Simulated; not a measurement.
# BH4 (doublet): one geometry, many settings at scale of all distances = 1.999

What do other methods and options give for BH4 (doublet) at this geometry, and how long do they take?

Program: an electronic-structure code, Gaussian basis. Level of theory: the settings change from run to run. These are calculated values, not measurements.

13 further runs of the same task are left out: 12 that didn't finish, 1 set aside as unsound or not needed.

## (1) The geometry

The geometry derives from a PBE0/def2-TZVP stationary point (not a proven minimum). All distances are scaled together.

5 atoms, charge 0, spin multiplicity 2.

Atoms are counted from 1 here; the program's logs count them from 0.

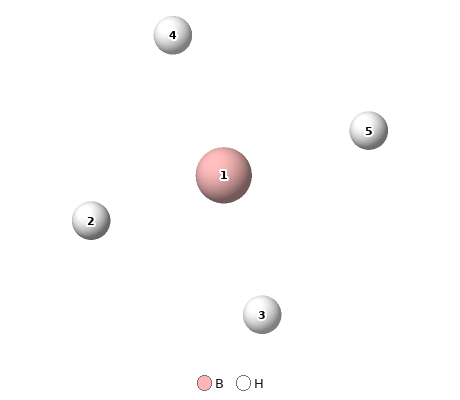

The geometry (boron pink, hydrogen white); atoms are numbered from 1 in the order of the file.

Coordinates:

```
atom    x (Å)    y (Å)    z (Å)
  B1   0.0000   0.0000   0.0000
  H2   0.8290   1.6242   1.6205
  H3  -0.8482  -1.6146   1.6201
  H4  -0.8252   1.6165  -1.6301
  H5   0.8445  -1.6261  -1.6105
```

## (2) NEVPT4(SD)(3,4)/6-31G

Contents of in.yaml:

```yaml
crystal:
  periodic: [false, false, false]
  atoms:
    - {symbol: B, position_ang: [0.000000, 0.000000, 0.000000]}
    - {symbol: H, position_ang: [0.828955, 1.624178, 1.620495]}
    - {symbol: H, position_ang: [-0.848230, -1.614580, 1.620112]}
    - {symbol: H, position_ang: [-0.825211, 1.616484, -1.630070]}
    - {symbol: H, position_ang: [0.844486, -1.626082, -1.610536]}
basis:
  gaussian: {orbitals: 6-31G}
magnetization: {spin_polarized: false, initial_magnetization: 1}
correlation: {method: fic_nevpt4_sd, electrons: valence, active_space: {window: {electrons: 3, orbitals: 4}}}
accuracy: high
scf: {lower_state_search: off}
```

Command:

```bash
$ dft run in.yaml --threads 1 --pin off --events-out ev --progress --plain --max-ram 2393MiB
```

The log of the run:

```text
Functional definition: HF
  name "HF"
  cite "Fock, Z. Phys. 61, 126 (1930) doi:10.1007/BF01340294"
  parent pbe
  exchange = exact_x
  correlation = 0
these checks for a lower state are left out or cut short: stability, starts, cluster_reference, orbital_swaps, neighbouring_geometries, increment
405 factors; integrals over basis functions are off by at most 2.6e-9 eV
mean field evaluation 1: about -714.8142 eV, gradient 9.5e0 eV
mean field evaluation 2: about -714.8147 eV, gradient 9.4e0 eV
mean field evaluation 4: about -715.8137 eV, gradient 1.7e0 eV
mean field evaluation 8: about -715.8715 eV, gradient 4.1e-4 eV
mean field evaluation 16: about -715.8715 eV, gradient 2.2e-5 eV
mean field -715.87147559 eV, -26.3077914930 hartree, gradient 8.8e-9 eV, S^2 0.750000; 0 other end points of the search recorded, 0 dependent functions left out
reference -715.87147559 eV, -26.3077914930 hartree; 5, 4 occupied and 12, 13 virtual orbitals, 405 factors
state -720.38565239 eV, -26.4736844303 hartree
state -720.38565239 eV, -26.4736844303 hartree; corrected -722.98631253 eV, -26.5692569276 hartree
Total energy: -722.98631253 eV, -26.5692569276 hartree
Checks for a lower state left out: stability, starts, cluster_reference, orbital_swaps, neighbouring_geometries, increment
```

Wall time 1.6 s (1 thread of Intel Xeon at 2.50GHz, shared host).

From the report: 12 determinants; active occupations 1.16, 1.01, 0.83, 0.00.

## (3) MRCISD+Q(1,9)/6-31G

in.yaml: that of step 2 with these lines changed.

```diff
@@ -11,4 +11,3 @@
 magnetization: {spin_polarized: false, initial_magnetization: 1}
-correlation: {method: fic_nevpt4_sd, electrons: valence, active_space: {window: {electrons: 3, orbitals: 4}}}
-accuracy: high
+correlation: {method: fic_mrcisd_q, electrons: all, active_space: {window: {electrons: 1, orbitals: 9}}}
 scf: {lower_state_search: off}
```

Same command.

The log of the run, cut to the lines that bear on the results:

```text
Functional definition: HF
  name "HF"
  cite "Fock, Z. Phys. 61, 126 (1930) doi:10.1007/BF01340294"
  parent pbe
[...]
254 factors; integrals over basis functions are off by at most 1.2e-4 eV
[...]
mean field -715.87147038 eV, -26.3077913013 hartree, gradient 1.1e-6 eV, S^2 0.750000; 0 other end points of the search recorded, 0 dependent functions left out
reference -715.87147038 eV, -26.3077913013 hartree; 5, 4 occupied and 12, 13 virtual orbitals, 254 factors
state -717.12994479 eV, -26.3540393830 hartree
contracted CI cycle   1: correlation 0.00000000 eV, 0.0000000000 hartree, residual 1.03e1 eV
contracted CI cycle   2: correlation -4.19572236 eV, -0.1541899528 hartree, residual 4.92e0 eV
contracted CI cycle   3: correlation -4.94487054 eV, -0.1817206405 hartree, residual 1.54e0 eV
contracted CI cycle   4: correlation -5.01535130 eV, -0.1843107606 hartree, residual 6.30e-1 eV
[...]
contracted CI cycle  11: correlation -5.03792257 eV, -0.1851402397 hartree, residual 4.03e-2 eV
contracted CI cycle  12: correlation -5.03796624 eV, -0.1851418445 hartree, residual 1.59e-2 eV
contracted CI cycle  13: correlation -5.03797181 eV, -0.1851420490 hartree, residual 5.80e-3 eV
contracted CI cycle  14: correlation -5.03797257 eV, -0.1851420769 hartree, residual 2.14e-3 eV
contracted CI cycle  15: correlation -5.03797268 eV, -0.1851420810 hartree, residual 8.91e-4 eV
contracted CI cycle  16: correlation -5.03797269 eV, -0.1851420816 hartree, residual 3.68e-4 eV
contracted CI cycle  17: correlation -5.03797270 eV, -0.1851420818 hartree, residual 1.34e-4 eV
state -717.12994479 eV, -26.3540393830 hartree; corrected -724.51377089 eV, -26.6253899872 hartree
WARN: 8 active orbitals are nearly empty or full. The corrections depend on them more than the energy does, and are more stable in an active space without them
Total energy: -724.51377089 eV, -26.6253899872 hartree
Checks for a lower state left out: stability, starts, cluster_reference, orbital_swaps, neighbouring_geometries, increment
```

Wall time 7 s (1 thread of Intel Xeon at 2.50GHz, shared host); peak memory 0.31 GiB.

From the report: 7 determinants; active occupations 1.00, 0.00, 0.00, 0.00, 0.00, 0.00, 0.00, 0.00, 0.00. The report marks this result as in doubt.

## (4) CASCI(7,6)/6-31G

in.yaml: that of step 3 with these lines changed.

```diff
@@ -11,3 +11,2 @@
 magnetization: {spin_polarized: false, initial_magnetization: 1}
-correlation: {method: fic_mrcisd_q, electrons: all, active_space: {window: {electrons: 1, orbitals: 9}}}
-scf: {lower_state_search: off}
+correlation: {active_space: {window: {electrons: 7, orbitals: 6}, fixed_orbitals: true}}
```

Launched as before.

The log of the run:

```text
Functional definition: HF
  name "HF"
  cite "Fock, Z. Phys. 61, 126 (1930) doi:10.1007/BF01340294"
  parent pbe
  exchange = exact_x
  correlation = 0
254 factors; integrals over basis functions are off by at most 1.2e-4 eV
mean field evaluation 1: about -714.8142 eV, gradient 9.5e0 eV
mean field evaluation 2: about -714.8147 eV, gradient 9.4e0 eV
mean field evaluation 4: about -715.8137 eV, gradient 1.7e0 eV
mean field evaluation 8: about -715.8715 eV, gradient 4.1e-4 eV
mean field evaluation 16: about -715.8715 eV, gradient 2.3e-5 eV
mean field evaluation 32: about -717.1299 eV, gradient 1.3e-4 eV
mean field evaluation 64: about -715.4892 eV, gradient 4.2e-5 eV
mean field evaluation 96: about -717.1299 eV, gradient 3.3e-5 eV
mean field -717.12994552 eV, -26.3540394098 hartree, gradient 1.5e-6 eV, S^2 0.750000; 11 other end points of the search recorded, 0 dependent functions left out
reference -717.12994552 eV, -26.3540394098 hartree; 5, 4 occupied and 12, 13 virtual orbitals, 254 factors
state -719.64906214 eV, -26.4466152379 hartree
Total energy: -719.64906214 eV, -26.4466152379 hartree
```

Wall time 1.9 s (1 thread of Intel Xeon at 2.50GHz, shared host).

From the report: 150 determinants; active occupations 1.96, 1.72, 1.71, 1.01, 0.48, 0.12.

## (5) BCCD/def2-SVP

in.yaml: that of step 4 with these lines changed.

```diff
@@ -9,4 +9,6 @@
 basis:
-  gaussian: {orbitals: 6-31G}
-magnetization: {spin_polarized: false, initial_magnetization: 1}
-correlation: {active_space: {window: {electrons: 7, orbitals: 6}, fixed_orbitals: true}}
+  gaussian: {orbitals: def2-SVP}
+magnetization: {spin_polarized: true, initial_magnetization: 1}
+hamiltonian: {xc: {name: PBE0}}
+correlation: {method: bccd, electrons: outside_noble_gas}
+scf: {omitted_lower_state_checks: [cluster_reference]}
```

Launched as before.

The log of the run, cut to the lines that bear on the results:

```text
Functional definition: PBE0
  name "PBE0"
  cite "Adamo & Barone, J. Chem. Phys. 110, 6158 (1999) doi:10.1063/1.478522"
  cite "Perdew, Burke & Ernzerhof, Phys. Rev. Lett. 77, 3865 (1996) doi:10.1103/PhysRevLett.77.3865"
  parent pbe
[...]
348 factors; integrals over basis functions are off by at most 3.1e-4 eV
[...]
mean field -724.80757669 eV, -26.6361871510 hartree, gradient 7.4e-6 eV, S^2 2.084236; 12 other end points of the search recorded, 0 dependent functions left out
1 core orbitals not correlated: weight in the atoms' cores, before any rotation towards them, 1.000 or more for the frozen orbitals, at most 0.000 for the correlated occupied ones
reference -720.58438185 eV, -26.4809876035 hartree; 4, 3 occupied and 29, 30 virtual orbitals, 348 factors
second order -1.63921759 eV of doubles, -0.30812015 eV of singles
cycle   1  -2.32109017 eV  change   -3.7e-1 eV  update   7.8e-2
[...]
cycle  38  -2.80192464 eV  change   -2.8e-6 eV  update   4.3e-6
WARN: the results are in doubt because among natural orbitals full CI differs from the method by -0.273 eV
Total energy: -723.38630649 eV, -26.5839564348 hartree
In doubt: among natural orbitals full CI differs from the method by -0.273 eV
Checks for a lower state left out: cluster_reference
```

Run time: 17 s. Hardware: 1 thread of Intel Xeon at 2.50GHz, shared host.

From the report: ⟨S²⟩ of the determinant 2.084 (pure doublet: 0.75); correlation -2.8019 eV; largest double amplitude 0.18. The determinant is far from a pure spin state, so its energy mixes those of several spin states (harmless only where they are near-degenerate, as at dissociation). The program marks this result as in doubt; its last lines say why.

## (6) CCSDT(Q) on UHF/6-31G

in.yaml: that of step 5 with these lines changed.

```diff
@@ -9,6 +9,4 @@
 basis:
-  gaussian: {orbitals: def2-SVP}
+  gaussian: {orbitals: 6-31G, fitting: {mean_field: def2-universal-jkfit}}
 magnetization: {spin_polarized: true, initial_magnetization: 1}
-hamiltonian: {xc: {name: PBE0}}
-correlation: {method: bccd, electrons: outside_noble_gas}
-scf: {omitted_lower_state_checks: [cluster_reference]}
+correlation: {method: ccsdt_q, electrons: all}
```

Launched as before.

The log of the run, cut to the lines that bear on the results:

```text
Functional definition: HF
  name "HF"
  cite "Fock, Z. Phys. 61, 126 (1930) doi:10.1007/BF01340294"
  parent pbe
[...]
147 factors; integrals over basis functions are off by at most 1.7e-1 eV
[...]
mean field -721.75170436 eV, -26.5238859143 hartree, gradient 1.0e-6 eV, S^2 2.538792; 35 other end points of the search recorded, 0 dependent functions left out
determinant -721.75170436 eV, -26.5238859143 hartree, with singles and doubles -723.36002370 eV, -26.5829905598 hartree
determinant -721.74857533 eV, -26.5237709245 hartree, with singles and doubles -723.36573379 eV, -26.5832004017 hartree
determinant -721.66328013 eV, -26.5206363837 hartree, with singles and doubles -723.16265353 eV, -26.5757373401 hartree
determinant -721.48936431 eV, -26.5142450955 hartree, with singles and doubles -722.93672500 eV, -26.5674346195 hartree
[...]
determinant -720.61686512 eV, -26.4821813416 hartree, with singles and doubles -723.40654672 eV, -26.5847002496 hartree
determinant -720.55562675 eV, -26.4799308730 hartree, with singles and doubles -723.37523160 eV, -26.5835494400 hartree
determinant -718.36599667 eV, -26.3994634518 hartree, with singles and doubles -723.07243767 eV, -26.5724219681 hartree
determinant -720.61686585 eV, -26.4821813683 hartree, with singles and doubles -723.37663190 eV, -26.5836008999 hartree
determinant -720.61686585 eV, -26.4821813683 hartree, with singles and doubles -723.40653616 eV, -26.5846998613 hartree
reference -721.75170436 eV, -26.5238859143 hartree; 5, 4 occupied and 12, 13 virtual orbitals, 147 factors
second order -0.73468701 eV of doubles, -0.00000000 eV of singles
cycle   1  -1.02777254 eV  change   -2.9e-1 eV  update   7.2e-2
[...]
cycle  16  -1.98207773 eV  change   -1.9e-7 eV  update   2.6e-7
perturbative correction -0.03902136 eV, -0.0014340086 hartree
Total energy: -723.77280345 eV, -26.5981599358 hartree
```

It took 31 s on 1 thread of Intel Xeon at 2.50GHz, shared host.

From the report: ⟨S²⟩ of the determinant 2.539 (pure doublet: 0.75); correlation -2.0211 eV; T1 0.112; largest double amplitude 0.31. The determinant is far from a pure spin state, so its energy mixes those of several spin states (harmless only where they are near-degenerate, as at dissociation).

## (7) CCSDT(Q)/B on UHF/def2-SVP

in.yaml: that of step 6 with these lines changed.

```diff
@@ -9,4 +9,4 @@
 basis:
-  gaussian: {orbitals: 6-31G, fitting: {mean_field: def2-universal-jkfit}}
+  gaussian: {orbitals: def2-SVP}
 magnetization: {spin_polarized: true, initial_magnetization: 1}
-correlation: {method: ccsdt_q, electrons: all}
+correlation: {method: ccsdt_q_b, electrons: outside_noble_gas}
```

Launched as before.

The log of the run, cut to the lines that bear on the results:

```text
Functional definition: HF
  name "HF"
  cite "Fock, Z. Phys. 61, 126 (1930) doi:10.1007/BF01340294"
  parent pbe
[...]
594 factors; integrals over basis functions are off by at most 1.8e-7 eV
[...]
mean field -721.29879220 eV, -26.5072416996 hartree, gradient 1.9e-6 eV, S^2 2.576651; 29 other end points of the search recorded, 0 dependent functions left out
determinant -721.29879220 eV, -26.5072416996 hartree, with singles and doubles -723.28755984 eV, -26.5803275621 hartree
determinant -721.28856694 eV, -26.5068659279 hartree, with singles and doubles -723.29767054 eV, -26.5806991237 hartree
determinant -721.23604233 eV, -26.5049356844 hartree, with singles and doubles -723.12281277 eV, -26.5742732190 hartree
determinant -721.05911927 eV, -26.4984338818 hartree, with singles and doubles -722.90958217 eV, -26.5664371390 hartree
[...]
determinant -720.14054369 eV, -26.4646768517 hartree, with singles and doubles -723.30632599 eV, -26.5810172053 hartree
determinant -718.11358867 eV, -26.3901876289 hartree, with singles and doubles -723.00542762 eV, -26.5699593944 hartree
determinant -720.20395309 eV, -26.4670071043 hartree, with singles and doubles -723.31967867 eV, -26.5815079075 hartree
determinant -720.20395309 eV, -26.4670071043 hartree, with singles and doubles -723.34550798 eV, -26.5824571171 hartree
1 core orbitals not correlated: weight in the atoms' cores, before any rotation towards them, 1.000 or more for the frozen orbitals, at most 0.000 for the correlated occupied ones
reference -721.29879220 eV, -26.5072416996 hartree; 4, 3 occupied and 29, 30 virtual orbitals, 594 factors
second order -1.09030854 eV of doubles, -0.00000000 eV of singles
cycle   1  -1.43880235 eV  change   -3.5e-1 eV  update   7.4e-2
[...]
cycle  18  -2.44729170 eV  change   -2.4e-7 eV  update   9.4e-8
perturbative correction -0.05515076 eV, -0.0020267532 hartree
Total energy: -723.80123467 eV, -26.5992047641 hartree
```

Wall time 1.9 min (1 thread of Intel Xeon at 2.50GHz, shared host); peak memory 0.31 GiB.

From the report: ⟨S²⟩ of the determinant 2.577 (pure doublet: 0.75); correlation -2.5024 eV; T1 0.126; largest double amplitude 0.28. The determinant is far from a pure spin state, so its energy mixes those of several spin states (harmless only where they are near-degenerate, as at dissociation).

## (8) All runs side by side

Where basis and cores are those of an earlier FCI/6-31G run (-723.8185 eV), and the state is the same kind, the miss against it is given. † marks a result that the program doubts.

```
                             level         correlated  functions  energy (eV)  from FCI (meV)     time
             NEVPT4(SD)(3,4)/6-31G            valence         17    -722.9863                    1.6 s
             MRCISD+Q(1,9)/6-31G †                all         17    -724.5138                      7 s
                  CASCI(7,6)/6-31G                            17    -719.6491          4169.5    1.9 s
BCCD/def2-SVP (on PBE0 orbitals) †  outside noble gas         34    -723.3863                     17 s
             CCSDT(Q) on UHF/6-31G                all         17    -723.7728                     31 s
        CCSDT(Q)/B on UHF/def2-SVP  outside noble gas         34    -723.8012                  1.9 min
```

## (9) Results

| quantity | value |
| --- | --- |
| runs | 6 |
| quickest | NEVPT4(SD)(3,4)/6-31G, 1.6 s |
| slowest | CCSDT(Q)/B on UHF/def2-SVP, 1.9 min |

What this shows: Total energies in different bases, with other cores or another treatment of relativity can't be set against each other. CCSDT(Q)/B on UHF/def2-SVP took 71 times as long as NEVPT4(SD)(3,4)/6-31G; the jobs differ in more than the method. Hartree-Fock, CASSCF and CASCI lack dynamic correlation by design.
